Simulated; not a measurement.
Geometry relaxation, with input and output: C₃H₃F

- system: C₃H₃F
- method: RKS PBE0-D4/def2-TZVP

Figures and captions count atoms from 1; the log counts them from 0 in places.

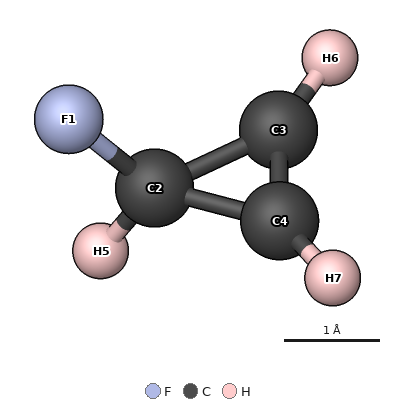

Fig. 1: The structure as given in the input (ball-and-stick view, seen at a tilt; atoms are numbered from 1 in the order of the input).

Summary:

```tsv
quantity	value
outcome	converged
total energy	−5870.0829 eV
mean-field energy	−5870.0051 eV
dispersion energy	−0.0778 eV
SCF solution under orbital rotations	stable
largest force (length of the vector) at the end	0.003 eV/Å
dipole moment	2.26 D
hardware	2 threads of Arm Neoverse V1, 23 GiB of memory available, shared host
wall time	14 s (CPU time 27 s)
peak memory	0.23 GiB
```

The input:
```yaml
crystal:
  periodic: [false, false, false]
  atoms:
    - {symbol: F, position_ang: [-1.943384, -0.716915, 0.102643]}
    - {symbol: C, position_ang: [-0.865496, -0.039117, -0.454268]}
    - {symbol: C, position_ang: [0.113301, 0.608759, 0.445398]}
    - {symbol: C, position_ang: [0.505262, -0.503033, -0.149510]}
    - {symbol: H, position_ang: [-1.174968, 0.376459, -1.434341]}
    - {symbol: H, position_ang: [0.318462, 1.423028, 1.150406]}
    - {symbol: H, position_ang: [1.269603, -1.275778, -0.293601]}
basis:
  gaussian: {orbitals: def2-TZVP}
hamiltonian: {xc: pbe0, dispersion: d4}
relax: {f_tol: 0.005, max_steps: 200}
```

Launched with:
```bash
dft run in.yaml --threads 2 --pin off --events-out ev --progress --plain --max-ram 4352MiB
```

Output:
```
Functional definition: PBE0
  name "PBE0"
  cite "Adamo & Barone, J. Chem. Phys. 110, 6158 (1999) doi:10.1063/1.478522"
  cite "Perdew, Burke & Ernzerhof, Phys. Rev. Lett. 77, 3865 (1996) doi:10.1103/PhysRevLett.77.3865"
  parent pbe
  parameter a = 0.25
  parameter kappa = 0.804
  parameter beta = 0.06672455060314922
  exchange = (1 - a)*pbe_x(kappa = kappa, mu = beta*pi^2/3) + a*exact_x
  correlation = pbe_c(beta = beta)
828 factors; their error is unknown
mean field evaluation 1: about -5865.5162 eV, gradient 4.5e1 eV
mean field evaluation 2: about -5865.2608 eV, gradient 4.5e1 eV
mean field evaluation 4: about -5869.9522 eV, gradient 1.3e0 eV
mean field evaluation 8: about -5869.9596 eV, gradient 5.8e-2 eV
mean field evaluation 16: about -5869.9596 eV, gradient 6.6e-6 eV
mean field -5869.95958762 eV, -215.7170360435 hartree, gradient 6.8e-6 eV, S^2 0.000000; 0 other end points of the search recorded, 0 dependent functions left out
the calculation of the forces begins
reference -5869.95961104 eV, -215.7170369041 hartree; 15, 15 occupied and 127, 127 virtual orbitals, 828 factors
relax step   1: F+E_penalty+E_count = -5870.03717555 eV  Δ(F+E_penalty+E_count) = +0.000e0 eV  max|allowed force component| = 8.125e-1 eV/Å  Δτ_max = 0.0000 Å  (28 SCF iters, accepted)
these checks for a lower state are left out or cut short: starts, cluster_reference, orbital_swaps, neighbouring_geometries, increment
828 factors; their error is unknown
mean field -5870.00049659 eV, -215.7185394204 hartree, gradient 1.8e-5 eV, S^2 0.000000; 0 other end points of the search recorded, 0 dependent functions left out
the calculation of the forces begins
reference -5870.00051984 eV, -215.7185402749 hartree; 15, 15 occupied and 127, 127 virtual orbitals, 828 factors
relax step   2: F+E_penalty+E_count = -5870.07823909 eV  Δ(F+E_penalty+E_count) = -4.106e-2 eV  max|allowed force component| = 3.145e-1 eV/Å  Δτ_max = 0.0226 Å  (31 SCF iters, accepted)
these checks for a lower state are left out or cut short: starts, cluster_reference, orbital_swaps, neighbouring_geometries, increment
828 factors; their error is unknown
mean field -5870.00488598 eV, -215.7187007274 hartree, gradient 1.8e-5 eV, S^2 0.000000; 0 other end points of the search recorded, 0 dependent functions left out
the calculation of the forces begins
reference -5870.00490916 eV, -215.7187015795 hartree; 15, 15 occupied and 127, 127 virtual orbitals, 828 factors
relax step   3: F+E_penalty+E_count = -5870.08270755 eV  Δ(F+E_penalty+E_count) = -4.468e-3 eV  max|allowed force component| = 9.874e-2 eV/Å  Δτ_max = 0.0089 Å  (32 SCF iters, accepted)
these checks for a lower state are left out or cut short: starts, cluster_reference, orbital_swaps, neighbouring_geometries, increment
828 factors; their error is unknown
mean field evaluation 32: about -5870.0004 eV, gradient 5.4e-1 eV
mean field -5870.00499846 eV, -215.7187048612 hartree, gradient 1.8e-5 eV, S^2 0.000000; 0 other end points of the search recorded, 0 dependent functions left out
the calculation of the forces begins
reference -5870.00502165 eV, -215.7187057133 hartree; 15, 15 occupied and 127, 127 virtual orbitals, 828 factors
relax step   4: F+E_penalty+E_count = -5870.08282104 eV  Δ(F+E_penalty+E_count) = -1.135e-4 eV  max|allowed force component| = 5.282e-2 eV/Å  Δτ_max = 0.0011 Å  (32 SCF iters, accepted)
these checks for a lower state are left out or cut short: starts, cluster_reference, orbital_swaps, neighbouring_geometries, increment
828 factors; their error is unknown
mean field -5870.00507528 eV, -215.7187076844 hartree, gradient 1.8e-5 eV, S^2 0.000000; 0 other end points of the search recorded, 0 dependent functions left out
the calculation of the forces begins
reference -5870.00509847 eV, -215.7187085363 hartree; 15, 15 occupied and 127, 127 virtual orbitals, 828 factors
relax step   5: F+E_penalty+E_count = -5870.08289463 eV  Δ(F+E_penalty+E_count) = -7.359e-5 eV  max|allowed force component| = 6.240e-3 eV/Å  Δτ_max = 0.0017 Å  (32 SCF iters, accepted)
these checks for a lower state are left out or cut short: starts, cluster_reference, orbital_swaps, neighbouring_geometries, increment
828 factors; their error is unknown
mean field -5870.00507575 eV, -215.7187077015 hartree, gradient 1.8e-5 eV, S^2 0.000000; 0 other end points of the search recorded, 0 dependent functions left out
the calculation of the forces begins
reference -5870.00509894 eV, -215.7187085535 hartree; 15, 15 occupied and 127, 127 virtual orbitals, 828 factors
relax step   6: F+E_penalty+E_count = -5870.08289614 eV  Δ(F+E_penalty+E_count) = -1.509e-6 eV  max|allowed force component| = 2.717e-3 eV/Å  Δτ_max = 0.0004 Å  (32 SCF iters, accepted)
828 factors; their error is unknown
mean field evaluation 64: about -5870.0006 eV, gradient 4.7e-1 eV
```

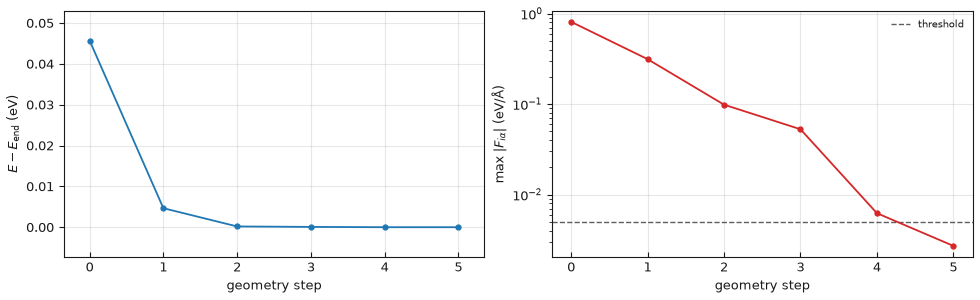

Fig. 2: Progress of the relaxation, step by step (the first geometry is step 0 here and step 1 in the log).

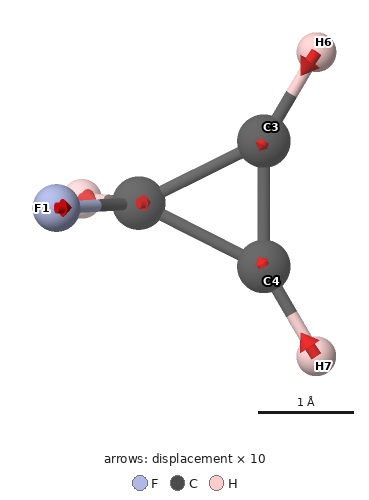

Fig. 3: The starting structure with the displacements as red arrows, magnified 10 times (ball-and-stick view, seen at a tilt). The two geometries are laid on each other by the best rigid fit. The largest moves after the best rigid fit, 0.030 Å, are those of H6 and H7. Largest moves by element: H 0.030 Å, F 0.018 Å, C 0.015 Å. Among the contacts that change: C2–H5 1.109 → 1.087 Å, C3–C4 1.320 → 1.300 Å, C2–C3 1.479 → 1.459 Å, C3–H6 1.096 → 1.077 Å. The energy falls by 0.046 eV in 5 geometry steps. Largest force component: 0.81 eV/Å at the start, 0.0027 eV/Å at the end. (Atoms are counted from 1 in the order of the input.)

```
mean field -5870.00507575 eV, -215.7187077015 hartree, gradient 1.8e-5 eV, S^2 0.000000; 1 other end points of the search recorded, 0 dependent functions left out
the calculation of the forces begins
reference -5870.00509894 eV, -215.7187085535 hartree; 15, 15 occupied and 127, 127 virtual orbitals, 828 factors
Total energy: -5870.08291933 eV, -215.7215684002 hartree
Atom 0 at    -1.926136    -0.710526     0.102092 Å, force    -0.002123    -0.001331     0.001170 eV/Å
Atom 1 at    -0.851804    -0.033416    -0.455658 Å, force    -0.001412     0.000376    -0.001799 eV/Å
Atom 2 at     0.111003     0.598665     0.439990 Å, force     0.002717    -0.001766    -0.000635 eV/Å
Atom 3 at     0.496798    -0.495918    -0.145695 Å, force     0.001120     0.002591     0.001603 eV/Å
Atom 4 at    -1.165172     0.369601    -1.415279 Å, force     0.001148     0.000276     0.000284 eV/Å
Atom 5 at     0.310968     1.400549     1.131254 Å, force    -0.000666    -0.000292    -0.000439 eV/Å
Atom 6 at     1.247123    -1.255553    -0.289977 Å, force    -0.000784     0.000146    -0.000183 eV/Å
Dipole moment:     0.427635     0.186858    -0.067532 e Å
```

Trajectory as extended XYZ (Å, eV, eV/Å), 6 frames, from step=1 to step=6:
```
7
Properties=species:S:1:pos:R:3:forces:R:3 step=1 energy=-5870.03718
F    -1.9434   -0.7169    0.1026    0.2481   0.1396  -0.0988
C    -0.8655   -0.0391   -0.4543    0.5074   0.2683  -0.1613
C     0.1133    0.6088    0.4454    0.1091  -0.8125  -0.4234
C     0.5053   -0.5030   -0.1495   -0.4309   0.7138   0.3938
H    -1.1750    0.3765   -1.4343    0.1403  -0.2920   0.6362
H     0.3185    1.4230    1.1504   -0.1198  -0.4845  -0.4278
H     1.2696   -1.2758   -0.2936   -0.4541   0.4672   0.0814
7
Properties=species:S:1:pos:R:3:forces:R:3 step=2 energy=-5870.07824
F    -1.9334   -0.7127    0.1012    0.0602   0.0278  -0.0119
C    -0.8595   -0.0365   -0.4550    0.3145   0.1186  -0.0139
C     0.1126    0.6018    0.4408   -0.0411  -0.2578  -0.1529
C     0.4999   -0.4970   -0.1471   -0.2039   0.2024   0.0936
H    -1.1677    0.3717   -1.4208    0.0275  -0.0896   0.1857
H     0.3159    1.4053    1.1367   -0.0365  -0.1210  -0.1147
H     1.2549   -1.2592   -0.2890   -0.1207   0.1197   0.0141
7
Properties=species:S:1:pos:R:3:forces:R:3 step=3 energy=-5870.08271
F    -1.9268   -0.7106    0.1017   -0.0364  -0.0239   0.0205
C    -0.8544   -0.0347   -0.4549    0.0987   0.0390  -0.0068
C     0.1108    0.5989    0.4390   -0.0205  -0.0037   0.0052
C     0.4965   -0.4953   -0.1465   -0.0179  -0.0132   0.0001
H    -1.1635    0.3699   -1.4147   -0.0250  -0.0011  -0.0146
H     0.3124    1.3994    1.1310   -0.0030   0.0112   0.0030
H     1.2476   -1.2541   -0.2889    0.0042  -0.0083  -0.0074
7
Properties=species:S:1:pos:R:3:forces:R:3 step=4 energy=-5870.08282
F    -1.9264   -0.7106    0.1020   -0.0272  -0.0171   0.0141
C    -0.8533   -0.0343   -0.4551    0.0528   0.0288  -0.0188
C     0.1107    0.5988    0.4393   -0.0041  -0.0044   0.0063
C     0.4965   -0.4956   -0.1463   -0.0042  -0.0053   0.0057
H    -1.1639    0.3699   -1.4150   -0.0152  -0.0038  -0.0029
H     0.3118    1.3999    1.1311   -0.0028   0.0056   0.0003
H     1.2474   -1.2547   -0.2893    0.0007  -0.0038  -0.0047
7
Properties=species:S:1:pos:R:3:forces:R:3 step=5 energy=-5870.08289
F    -1.9265   -0.7107    0.1022    0.0062   0.0035  -0.0026
C    -0.8519   -0.0335   -0.4556   -0.0056  -0.0009  -0.0018
C     0.1110    0.5987    0.4399    0.0006   0.0009   0.0026
C     0.4968   -0.4959   -0.1457    0.0014  -0.0021   0.0009
H    -1.1649    0.3697   -1.4153   -0.0014  -0.0014   0.0017
H     0.3112    1.4004    1.1312   -0.0011   0.0013   0.0003
H     1.2472   -1.2553   -0.2899   -0.0001  -0.0013  -0.0011
7
Properties=species:S:1:pos:R:3:forces:R:3 step=6 energy=-5870.08290
F    -1.9261   -0.7105    0.1021   -0.0021  -0.0013   0.0012
C    -0.8518   -0.0334   -0.4557   -0.0014   0.0004  -0.0018
C     0.1110    0.5987    0.4400    0.0027  -0.0018  -0.0006
C     0.4968   -0.4959   -0.1457    0.0011   0.0026   0.0016
H    -1.1652    0.3696   -1.4153    0.0011   0.0003   0.0003
H     0.3110    1.4005    1.1313   -0.0007  -0.0003  -0.0004
H     1.2471   -1.2556   -0.2900   -0.0008   0.0001  -0.0002
```

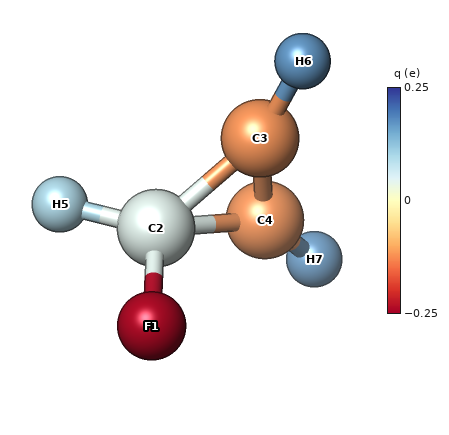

Fig. 4: Mulliken charges, as the colour of each atom (ball-and-stick view, seen at a tilt; atoms are numbered from 1 in the order of the input). By element: F −0.24, C −0.12 to +0.04 and H +0.10 to +0.17 e.
